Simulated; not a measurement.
**Charge state +1 of Rb_B in BP (F-43m)**

Aim: the structure, spin and electronic states of Rb_B in BP (F-43m) with charge +1. The model is a cell of 54 host atoms with 1 B taken out and 1 Rb put in.

Program: an electronic-structure code. Level of theory: plane-wave PAW DFT, r2SCAN; relaxation and single points of a defect supercell at fixed charge in a uniform background. Results are calculated unless marked as measured.

### 1. The starting structure

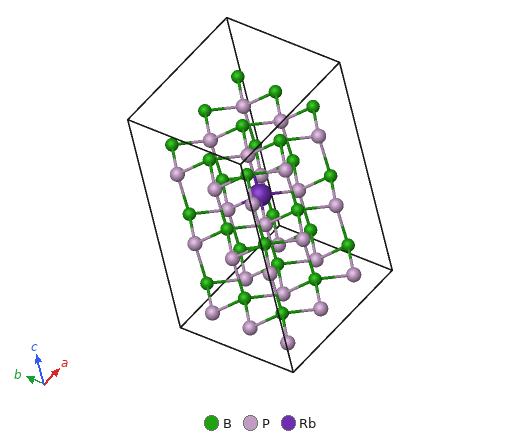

Start, viewed slightly off an axis; boron green, phosphorus pink, rubidium purple.

The cell holds 54 atoms: 26 B, 27 P and 1 Rb. Cell: a = 9.623 Å, b = 9.623 Å, c = 9.623 Å, α = 60.0°, β = 60.0°, γ = 60.0°. It derives from BP (space group F-43m). Nearest the centre at fractional (0.667, 0.333, 0.667): Rb47 at 0.00 Å, P22 at 1.96 Å, P40 at 1.96 Å, P24 at 1.96 Å, P28 at 1.96 Å, B41 at 3.21 Å, B35 at 3.21 Å, B29 at 3.21 Å. The cell carries charge +1.

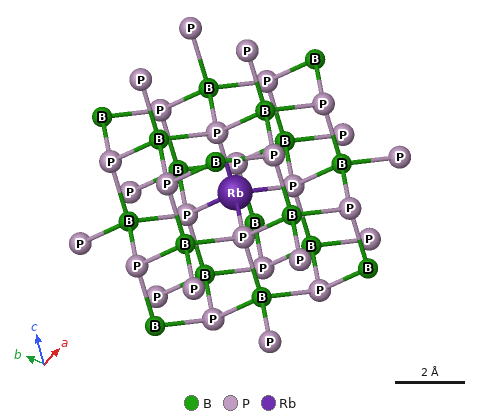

The atoms within 5 Å of the centre.

Coordinates:

```xyz
54
Lattice="0.0000 6.8046 6.8046 6.8046 0.0000 6.8046 6.8046 6.8046 0.0000" Properties=species:S:1:pos:R:3 pbc="T T T"
B     0.0000    0.0000    0.0000
P     3.4023    3.4023    3.4023
B     2.2682    2.2682    0.0000
P     5.6705    5.6705    3.4023
B     4.5364    4.5364    0.0000
P     7.9386    7.9386    3.4023
B     2.2682    0.0000    2.2682
P     5.6705    3.4023    5.6705
B     4.5364    2.2682    2.2682
P     7.9386    5.6705    5.6705
B     6.8046    4.5364    2.2682
P    10.2068    7.9386    5.6705
B     4.5364    0.0000    4.5364
P     7.9386    3.4023    7.9386
B     6.8046    2.2682    4.5364
P    10.2068    5.6705    7.9386
B     9.0727    4.5364    4.5364
P    12.4750    7.9386    7.9386
B     0.0000    2.2682    2.2682
P     3.4023    5.6705    5.6705
B     2.2682    4.5364    2.2682
P     5.6705    7.9386    5.6705
B     4.5364    6.8046    2.2682
P     7.9386   10.2068    5.6705
B     2.2682    2.2682    4.5364
P     5.6705    5.6705    7.9386
B     4.5364    4.5364    4.5364
P     7.9386    7.9386    7.9386
B     6.8046    6.8046    4.5364
P    10.2068   10.2068    7.9386
B     4.5364    2.2682    6.8046
P     7.9386    5.6705   10.2068
B     6.8046    4.5364    6.8046
P    10.2068    7.9386   10.2068
B     9.0727    6.8046    6.8046
P    12.4750   10.2068   10.2068
B     0.0000    4.5364    4.5364
P     3.4023    7.9386    7.9386
B     2.2682    6.8046    4.5364
P     5.6705   10.2068    7.9386
B     4.5364    9.0727    4.5364
P     7.9386   12.4750    7.9386
B     2.2682    4.5364    6.8046
P     5.6705    7.9386   10.2068
B     4.5364    6.8046    6.8046
P     7.9386   10.2068   10.2068
Rb    6.8046    9.0727    6.8046
P    10.2068   12.4750   10.2068
B     4.5364    4.5364    9.0727
P     7.9386    7.9386   12.4750
B     6.8046    6.8046    9.0727
P    10.2068   10.2068   12.4750
B     9.0727    9.0727    9.0727
P    12.4750   12.4750   12.4750
```

The host's dielectric constants go in as inputs: 9.31 for the electrons alone, 9.42 with the ions, computed on the host (DFPT, PBEsol, on the r2SCAN cell), and a cell off the functional's own equilibrium shifts the ionic part.

The cell's shortest repeat is 9.6 Å.

The run is spin-polarised, with the moment locked to 1 μB.

### 2. Relaxing the atoms, r2SCAN

Each atom starts 0.05 Å or so off its site in a random direction: a symmetric start keeps its symmetry, and would miss off-centre moves and Jahn–Teller distortions. Forces are taken on a 2×2×2 shifted mesh. The cell holds 1 electron fewer than the neutral one, with a uniform background that keeps it neutral on the whole. The electron count is odd, so at least one spin is unpaired; this run locks the moment at 1 μB.

qp1_M1.relax/input.yaml reads:

```yaml
crystal:
  lattice:
    - [0.0, 2.26818541, 2.26818541]
    - [2.26818541, 0.0, 2.26818541]
    - [2.26818541, 2.26818541, 0.0]
  atoms:
    - { symbol: B, position: [0.0, 0.0, 0.0] }
    - { symbol: P, position: [0.75, 0.75, 0.75] }
  supercell: [3, 3, 3]
  defects: [{ substitution: { at: 46, symbol: Rb } }]
total_charge: 1
basis:
  ecutwfc: 500
  xc_grid: 2
hamiltonian:
  xc: r2scan
  pseudopotentials: { kind: paw, paw: { folder: soft_1 } }
kpoints:
  mp_grid: { grid: [2, 2, 2], shift: [0.5, 0.5, 0.5] }
magnetization:
  spin_polarized: true
  initial_magnetization: 1
  spin_locking: { lock_magnetization: hard }
scf:
  occupations: { method: fixed }
  max_iter: 60
output:
  forces: true
  charged_corrections: { epsilon: 9.31, static_epsilon: 9.42 }
relax:
  f_tol: 0.02
  max_steps: 80
  random_displacement: { amplitude: 0.05, seed: 2131 }
checkpoint:
  write: "../qp1_M1.relax.run"
  compress: false
  write_wavefunctions: true
  write_every: 100000
```

Started as:

```console
$ dft run input.yaml --threads 4 --pin off --max-ram 7536MiB --backend cpu --events-out ev --progress --plain --runs-dir out
```

Numbers of over 12 decimals in the logs are rounded to 6 here.

Log:

```text
[... repeated set-up lines and file paths are left out, and long positions are rounded to six places ...]
Warning: This run holds its total moment fixed (magnetization.spin_locking.lock_magnetization: hard) and mixes its density by anderson or broyden (scf.mixing.algorithm, typed or taken by auto). [...]
Engine: dft, aarch64-unknown-linux-gnu
Pseudopotentials: kind: paw
Pseudopotential: B, paw, valence charge 3, recommended cutoff 500 eV (meta_gga), soft_1/B.paw
Pseudopotential: P, paw, valence charge 5, recommended cutoff 500 eV (meta_gga), soft_1/P.paw
Pseudopotential: Rb, paw, valence charge 9, recommended cutoff 500 eV (meta_gga), soft_1/Rb.paw
Functional definition: r2SCAN
  parameter k0 = 0.174
  parameter k1 = 0.065
  parameter a1 = 4.9479
  exchange = r2scan_x(k0 = k0, k1 = k1, a1 = a1)
  correlation = r2scan_c
Crystal: 54 atoms, lattice volume = 630.129 Å³
Basis set: ecut = 500 eV, 16049 PW (Γ), exchange–correlation on 144×144×144 points (8 copies of the dense FFT grid, shifted against one another)
Bands: 165, of which v1, the nominal top of the filled ones, is band 111 counted from 1 (110 counted from 0)
Symmetry: 1 space group operations
k-points: 4 of 8 (time reversal used)
Non-local potential: B, projectors of the file, l = 0: 2, l = 1: 2, l = 2: 1
Non-local potential: P, projectors of the file, l = 0: 2, l = 1: 2, l = 2: 1
Non-local potential: Rb, projectors of the file, l = 0: 3, l = 1: 2, l = 2: 2
PAW form: soft (Blöchl's): semilocal exchange-correlation on the pseudo side does not see the compensation charge
PAW frozen core: B, regenerated for the run's functional (the file was generated under x = pbe(κ = 0.804, μ = 0.219515), c = pbe(β = 0.066725))
PAW frozen core: P, regenerated for the run's functional (the file was generated under x = pbe(κ = 0.804, μ = 0.219515), c = pbe(β = 0.066725))
PAW frozen core: Rb, regenerated for the run's functional (the file was generated under x = pbe(κ = 0.804, μ = 0.219515), c = pbe(β = 0.066725))
PAW one-centre angular grid: B, 302 points (default); XC on 223 of its mesh's 2233 points in the sphere
PAW one-centre angular grid: P, 302 points (default); XC on 160 Gauss nodes
PAW one-centre angular grid: Rb, 302 points (default); XC on 160 Gauss nodes
Initial density: superposition of atomic densities (chi_scale 0.1, normalization cell, long waves kept (reshape's long-wave potential 0.07 eV rms))
Starting moments: Σ|m| = 1 μB on 54 of 54 sites
Initial wavefunctions: pseudopotential atomic-orbital guess
Functional: x = r2scan, c = r2scan; τ floored in thin density (d = 2e-4 eV/Å³)
SCF iter   1: F=—  HF=-27865.239661 eV  |F-HF|=—  |Δ(HF+E_count)|=         —  Δρ=4.19e-2 (↑4.19e-2 ↓4.11e-2)  dr2=6.05e1  dr2_τ=1.36e0  dr2_m=1.19e-2  M=1.000 μB ∫|m|=1.000 μB  β_m=1.20  ethr=3.10e-3  ⟨swp⟩=6.2  Hψ=5428  notcnv=0  defer=408
preconditioner: auto → Resta (q_TF=auto, 2.291 Å⁻¹)  ε∞=4.5  [insulator: Δε(μ)=0.052 eV  Ē_g=11.721 eV  n_scr=136 (ndim 8)  ℏωp=21.9 eV  f_vac=0.000  ε∞_Penn≈4.5]
spin=Collinear: Resta preconditioning applied to the charge; magnetization (m = ρ↑ − ρ↓) channel mixes plain (no charge-response kernel on spin).
SCF iter   2: F=—  HF=-27857.534960 eV  |F-HF|=—  |Δ(HF+E_count)|=    7.70e0  Δρ=2.91e-2 (↑2.89e-2 ↓2.91e-2)  dr2=2.29e1  dr2_τ=5.99e-2  dr2_m=1.01e-2  M=1.000 μB ∫|m|=1.105 μB  β_m=1.20  ethr=3.10e-3  ⟨swp⟩=3.8  Hψ=2252  notcnv=0  defer=416  κ⁻¹=1.0e0(r=1)
SCF iter   3: F=—  HF=-27854.573270 eV  |F-HF|=—  |Δ(HF+E_count)|=    2.96e0  Δρ=1.40e-2 (↑1.40e-2 ↓1.38e-2)  dr2=4.56e0  dr2_τ=1.76e-2  dr2_m=5.95e-3  M=1.000 μB ∫|m|=1.218 μB  β_m=1.20  ethr=3.10e-3  ⟨swp⟩=3.1  Hψ=1840  notcnv=0  defer=419  κ⁻¹=8.9e-2(r=2)
SCF iter   4: F=—  HF=-27854.228836 eV  |F-HF|=—  |Δ(HF+E_count)|=   3.44e-1  Δρ=5.22e-3 (↑5.19e-3 ↓5.22e-3)  dr2=7.20e-1  dr2_τ=2.30e-3  dr2_m=1.76e-3  M=1.000 μB ∫|m|=1.197 μB  β_m=1.20  ethr=2.07e-3  ⟨swp⟩=3.0  Hψ=2140  notcnv=0  defer=418  κ⁻¹=1.0e-2(r=3)
SCF iter   5: F=—  HF=-27854.212138 eV  |F-HF|=—  |Δ(HF+E_count)|=   1.67e-2  Δρ=2.02e-3 (↑2.02e-3 ↓1.99e-3)  dr2=1.11e-1  dr2_τ=3.68e-4  dr2_m=5.15e-4  M=1.000 μB ∫|m|=1.223 μB  β_m=1.20  ethr=3.26e-4  ⟨swp⟩=3.0  Hψ=1827  notcnv=0  defer=420  κ⁻¹=2.2e-3(r=4)
SCF iter   6: F=—  HF=-27854.219376 eV  |F-HF|=—  |Δ(HF+E_count)|=   7.24e-3  Δρ=7.75e-4 (↑7.75e-4 ↓7.49e-4)  dr2=1.23e-2  dr2_τ=1.76e-4  dr2_m=1.23e-4  M=1.000 μB ∫|m|=1.269 μB  β_m=1.20  ethr=5.01e-5  ⟨swp⟩=3.0  Hψ=1949  notcnv=0  defer=420  κ⁻¹=4.1e-4(r=5)
SCF iter   7: F=—  HF=-27854.222665 eV  |F-HF|=—  |Δ(HF+E_count)|=   3.29e-3  Δρ=4.48e-4 (↑4.48e-4 ↓4.48e-4)  dr2=2.46e-3  dr2_τ=7.16e-5  dr2_m=4.33e-5  M=1.000 μB ∫|m|=1.283 μB  β_m=1.20  ethr=5.56e-6  ⟨swp⟩=3.0  Hψ=1835  notcnv=0  defer=420  κ⁻¹=4.6e-5(r=6)
SCF iter   8: F=—  HF=-27854.223956 eV  |F-HF|=—  |Δ(HF+E_count)|=   1.29e-3  Δρ=2.20e-4 (↑2.20e-4 ↓2.16e-4)  dr2=5.77e-4  dr2_τ=1.46e-5  dr2_m=1.63e-5  M=1.000 μB ∫|m|=1.285 μB  β_m=1.20  ethr=1.11e-6  ⟨swp⟩=2.5  Hψ=2124  notcnv=0  defer=420  κ⁻¹=1.1e-5(r=7)
SCF iter   9: F=—  HF=-27854.224504 eV  |F-HF|=—  |Δ(HF+E_count)|=   5.48e-4  Δρ=6.86e-5 (↑6.86e-5 ↓5.60e-5)  dr2=5.31e-5  dr2_τ=5.45e-7  dr2_m=7.47e-6  M=1.000 μB ∫|m|=1.293 μB  β_m=1.20  ethr=2.61e-7  ⟨swp⟩=3.0  Hψ=1839  notcnv=0  defer=420  κ⁻¹=1.6e-6(r=8)
SCF iter  10: F=—  HF=-27854.224585 eV  |F-HF|=—  |Δ(HF+E_count)|=   8.10e-5  Δρ=3.54e-5 (↑3.54e-5 ↓3.12e-5)  dr2=1.02e-5  dr2_τ=2.56e-7  dr2_m=3.77e-6  M=1.000 μB ∫|m|=1.300 μB  β_m=1.20  ethr=4.52e-9  ⟨swp⟩=7.0  Hψ=4996  notcnv=0  κ⁻¹=5.5e-7(r=8)
SCF iter  11: F=—  HF=-27854.224621 eV  |F-HF|=—  |Δ(HF+E_count)|=   3.65e-5  Δρ=2.50e-5 (↑2.50e-5 ↓2.17e-5)  dr2=3.69e-6  dr2_τ=1.32e-7  dr2_m=2.07e-6  M=1.000 μB ∫|m|=1.305 μB  β_m=1.20  ethr=4.52e-9  ⟨swp⟩=6.2  Hψ=4918  notcnv=0  κ⁻¹=5.1e-7(r=8)
SCF iter  12: F=—  HF=-27854.224648 eV  |F-HF|=—  |Δ(HF+E_count)|=   2.63e-5  Δρ=1.79e-5 (↑1.79e-5 ↓1.53e-5)  dr2=1.87e-6  dr2_τ=4.91e-8  dr2_m=1.04e-6  M=1.000 μB ∫|m|=1.310 μB  β_m=1.20  ethr=1.67e-9  ⟨swp⟩=6.0  Hψ=4910  notcnv=0  κ⁻¹=9.5e-7(r=8)
SCF iter  13: F=—  HF=-27854.224665 eV  |F-HF|=—  |Δ(HF+E_count)|=   1.71e-5  Δρ=1.15e-5 (↑1.15e-5 ↓9.84e-6)  dr2=9.41e-7  dr2_τ=1.57e-8  dr2_m=3.83e-7  M=1.000 μB ∫|m|=1.315 μB  β_m=1.20  ethr=8.47e-10  ⟨swp⟩=6.0  Hψ=4901  notcnv=0  κ⁻¹=2.0e-6(r=8)
SCF iter  14: F=—  HF=-27854.224673 eV  |F-HF|=—  |Δ(HF+E_count)|=   8.06e-6  Δρ=5.22e-6 (↑5.22e-6 ↓4.82e-6)  dr2=2.58e-7  dr2_τ=5.41e-9  dr2_m=6.63e-8  M=1.000 μB ∫|m|=1.320 μB  β_m=1.20  ethr=4.26e-10  ⟨swp⟩=6.0  Hψ=4905  notcnv=0  κ⁻¹=8.3e-6(r=8)
[...]
SCF iter   2: F=—  HF=-27871.822550 eV  |F-HF|=—  |Δ(HF+E_count)|=   9.50e-5  Δρ=4.70e-5 (↑4.70e-5 ↓4.63e-5)  dr2=5.44e-5  dr2_τ=1.10e-7  dr2_m=4.60e-8  M=1.000 μB ∫|m|=1.640 μB  β_m=1.20  ethr=6.44e-8  ⟨swp⟩=2.0  Hψ=2268  notcnv=0  defer=419  κ⁻¹=1.0e0(r=1)
SCF iter   3: F=—  HF=-27871.822317 eV  |F-HF|=—  |Δ(HF+E_count)|=   2.33e-4  Δρ=2.73e-5 (↑2.73e-5 ↓2.71e-5)  dr2=1.35e-5  dr2_τ=2.74e-8  dr2_m=3.69e-9  M=1.000 μB ∫|m|=1.640 μB  β_m=1.20  ethr=2.46e-8  ⟨swp⟩=2.9  Hψ=1712  notcnv=0  defer=419  κ⁻¹=1.5e-1(r=2)
SCF iter   4: F=—  HF=-27871.822317 eV  |F-HF|=—  |Δ(HF+E_count)|=   1.56e-7  Δρ=1.26e-5 (↑1.24e-5 ↓1.26e-5)  dr2=2.71e-6  dr2_τ=6.03e-9  dr2_m=1.82e-9  M=1.000 μB ∫|m|=1.640 μB  β_m=1.20  ethr=6.12e-9  ⟨swp⟩=2.0  Hψ=1584  notcnv=0  defer=419  κ⁻¹=1.1e-2(r=3)
SCF iter   5: F=—  HF=-27871.822317 eV  |F-HF|=—  |Δ(HF+E_count)|=   2.87e-7  Δρ=3.14e-6 (↑3.14e-6 ↓3.09e-6)  dr2=2.06e-7  dr2_τ=7.29e-10  dr2_m=8.31e-10  M=1.000 μB ∫|m|=1.640 μB  β_m=1.20  ethr=1.23e-9  ⟨swp⟩=2.2  Hψ=1650  notcnv=0  defer=419  κ⁻¹=4.0e-4(r=4)
SCF iter   6: F=—  HF=-27871.822317 eV  |F-HF|=—  |Δ(HF+E_count)|=   3.37e-8  Δρ=1.37e-6 (↑1.28e-6 ↓1.37e-6)  dr2=3.47e-8  dr2_τ=2.82e-10  dr2_m=6.08e-10  M=1.000 μB ∫|m|=1.640 μB  β_m=1.20  ethr=4.52e-11  ⟨swp⟩=5.0  Hψ=3732  notcnv=0  κ⁻¹=1.6e-4(r=5)
SCF iter   7: F=-27871.822317 eV  HF=-27871.822317 eV  |F-HF|=1.86e-9  |Δ(HF+E_count)|=   1.40e-8  Δρ=5.86e-7 (↑5.67e-7 ↓5.86e-7)  dr2=7.20e-9  dr2_τ=5.42e-11  dr2_m=9.66e-11  M=1.000 μB ∫|m|=1.640 μB  ethr=1.57e-11  ⟨swp⟩=4.0  Hψ=3137  notcnv=0
SCF 11 converged in 7 iterations: F = -27871.822317 eV  dr2 = 7.20e-9
relax step  11: F+E_penalty+E_count = -27871.82231701 eV  Δ(F+E_penalty+E_count) = -1.401e-4 eV  max|allowed force component| = 7.374e-3 eV/Å  Δτ_max = 0.0034 Å  (7 SCF iters, accepted)
NSCF: frozen V_eff on 4 k-points
the band table was solved once a step of the walk had ended and its energy, with any forces and stress, was formed, with the checks that follow a solve (7964 applications of the Hamiltonian). They found nothing against the state; [...]
iter 1 solved again at ethr=3.27e-12 eV; its pass at ethr=3.10e-3 eV (dr2=7.22e-9 eV) is discarded
SCF iter   1: F=—  HF=-27871.822317 eV  |F-HF|=—  |Δ(HF+E_count)|=         —  Δρ=5.86e-7 (↑5.67e-7 ↓5.86e-7)  dr2=7.22e-9  dr2_τ=5.41e-11  dr2_m=9.67e-11  M=1.000 μB ∫|m|=1.640 μB  β_m=1.20  ethr=3.27e-12  ⟨swp⟩=1.0  Hψ=3672  notcnv=0
SCF iter   2: F=-27871.822317 eV  HF=-27871.822317 eV  |F-HF|=1.35e-9  |Δ(HF+E_count)|=   1.62e-9  Δρ=4.33e-7 (↑4.27e-7 ↓4.33e-7)  dr2=3.96e-9  dr2_τ=2.45e-11  dr2_m=8.31e-12  M=1.000 μB ∫|m|=1.640 μB  ethr=3.27e-12  ⟨swp⟩=3.0  Hψ=2258  notcnv=0
SCF 12 converged in 2 iterations: F = -27871.822317 eV  dr2 = 3.96e-9
NSCF: frozen V_eff on 4 k-points
the band table was solved once a step of the walk had ended and its energy, with any forces and stress, was formed, with the checks that follow a solve (4898 applications of the Hamiltonian). They found nothing against the state; [...]
SCF converged after 2 iterations
Stability not checked: this state was not tested for a lower state beside it, because the mixer in use, unlike msr1, does not test its closes by its own steps (another_mixer; see scf.mixing.algorithm and scf.lower_state_search)
Magnetization: 1.0000 μB (111.0000 up, 110.0000 down)
Absolute magnetization: 1.6444 μB (∫|ρ↑−ρ↓|, with the PAW one-centre terms)
Spin contamination: 0.1553 ħ² per cell (⟨S²⟩ above its minimum at these occupations)
Per-site moments (μB) at R_I (Å): [(0.000389175, 0.807262), (0.00385633, 0.808372), (0.000608054, 0.807204), [... 51 left out ...]
Free energy (F): -27871.822317 eV
Harris-Foulkes:  -27871.822317 eV  (|F-HF|=1.35e-9)
Internal energy: -27871.822317 eV  (E = F + TS)
E sigma→0 (E₀):  -27871.822317 eV
Fermi energy:    10.270545 (↑ 10.294202, ↓ 9.950816) eV
--- Per-component energies (eV) ---
  E_band       = 527.708256
  E_kinetic    = 3410.682352
  E_local      = -1984.767013  (includes V_loc(G=0)·N_el)
  E_nonlocal   = 1231.300806
  E_hartree    = 546.447353
  E_xc         = -2827.879235
  E_vxc        = -3045.536956  (∫ρ·V_xc dr)
  E_paw        = -19992.514910  (= ΣΔE_a)
  E_vpaw       = -316.180618  (= ΣTr[D̂ρ^β])
  E_aug_tail   = -0.000002  (compensation charges beyond the density's cutoff)
  E_vtau       = 139.314924  (kinetic-family band-sum trace: ∫τ·v_τ [+ j·A + Jᵃ·Aᵃ] dr)
  E_ewald      = -8252.012501
  E_core_change = -3.079166  (= ΣΔE_core)
  E_smearing   = -0.000000  (= −TS)
  E_closure    = 0.000000  (closes the sum)
  E_deformation_potential = 16.797266  (in the stress; not in F)
  Σ components = -27871.822317   (vs F -27871.822317, Δ=0.00e0)
--- Forces (eV/Å), atoms counted from 1 ---
  atom   1  B     -0.00038996     0.00065047     0.00094580
  atom   2  P     -0.00007275     0.00018790    -0.00206340
  [... 19 atoms left out ...]
  atom  22  P      0.00057902    -0.00118441     0.00192764
  [... 1 atom left out ...]
  atom  24  P     -0.00178833     0.00001732     0.00336663
  atom  25  B      0.00060484     0.00139551    -0.00054947
  [... 2 atoms left out ...]
  atom  28  P     -0.00225809     0.00124750     0.00130596
  atom  29  B      0.00097037     0.00115482     0.00224212
  [... 5 atoms left out ...]
  atom  35  B      0.00372499    -0.00252204     0.00481337
  [... 4 atoms left out ...]
  atom  40  P      0.00728370    -0.00249872     0.00269951
  atom  41  B      0.00124511    -0.00432161     0.00034086
  [... 3 atoms left out ...]
  atom  45  B      0.00216203     0.00260948     0.00013585
  [... 1 atom left out ...]
  atom  47  Rb    -0.00323268     0.00476702     0.00024956
  [... 7 atoms left out ...]
  max |Σ_I F_I| component: 1.20e-3 eV/Å
--- Charged-cell corrections in eV (Makov–Payne, q = +1.000 e, ε = 9.420) ---
  F (periodic)     = -27871.822317  (uncorrected; the corrections below are reported, never added to it)
  E_corr1          = +0.257494  (monopole, q²α_M/2εL)
  F Makov-Payne    = -27871.564823  (F + E_corr1; no measured alignment; for a localised charge, not one spread in a band: unchecked)
  no potential alignment in this run, which stands beside a crystal: run the host's input off dft write-host-input, and read the two finished runs by dft place-levels (neither reads a slab, a wire or a sheet, whose cell leaves a vacuum)
--- Band table (eV; the first three rows and the last of 8) ---
  k-point 0 ↑: bands = ["-18.1705", "-6.8157", "-5.8628", "-5.4269", [... 157 left out ...] "15.8670", "16.4325", "16.6714", "16.7014"]
  k-point 1 ↑: bands = ["-18.1705", "-6.5709", "-6.1179", "-5.7845", [... 157 left out ...] "15.9062", "15.9517", "16.0428", "16.1219"]
  [... further k-points left out ...]
--- Relaxed structure (11 steps of the walk, 11 accepted, 0 SCFs on fresh bases) ---
  F+E_penalty+E_count = -27871.82231701 eV   max|allowed force component| = 7.374e-3 eV/Å
  atoms:
    - { symbol: B, position: [0.000281, -0.000280, 0.000533] }
    - { symbol: P, position: [0.251138, 0.249648, 0.249850] }
    [... 19 atoms left out ...]
    - { symbol: P, position: [0.549286, 0.218181, 0.552036] }
    [... 1 atom left out ...]
    - { symbol: P, position: [0.554139, 0.222761, 1.001681] }
    - { symbol: B, position: [0.327231, 0.336251, 0.000549] }
    [... 2 atoms left out ...]
    - { symbol: P, position: [0.553927, 0.668428, 0.556418] }
    - { symbol: B, position: [0.325872, 0.336396, 0.670143] }
    [... 5 atoms left out ...]
    - { symbol: B, position: [0.327191, 0.666814, 0.670005] }
    [... 4 atoms left out ...]
    - { symbol: P, position: [0.996323, 0.223687, 0.557561] }
    - { symbol: B, position: [0.668524, -0.005492, 0.669229] }
    [... 3 atoms left out ...]
    - { symbol: B, position: [0.668444, 0.335440, 0.328295] }
    [... 1 atom left out ...]
    - { symbol: Rb, position: [0.660838, 0.330877, 0.663914] }
    [... 7 atoms left out ...]
```

Elapsed: 11 min, on 4 threads of Arm Neoverse V1, shared host; peak memory 3.6 GiB.

(Part 1 of 2 ends here.)

[Logs are printed without paths, hosts, clocks, repeated set-up lines and the standing remarks that a program may print on its own settings, such as how far it seeks lower states.]

[Hosts, paths, dates, database ids (printed as entryN), source tags and the programs' standing remarks are cut or masked in the printed files.]

[A defect's name tells the site on which it was built; relaxed atoms can leave that site.]

[For some hosts the program warned that the k-mesh of the response run may be too coarse for force constants and the static dielectric constant; such warnings are not shown here.]
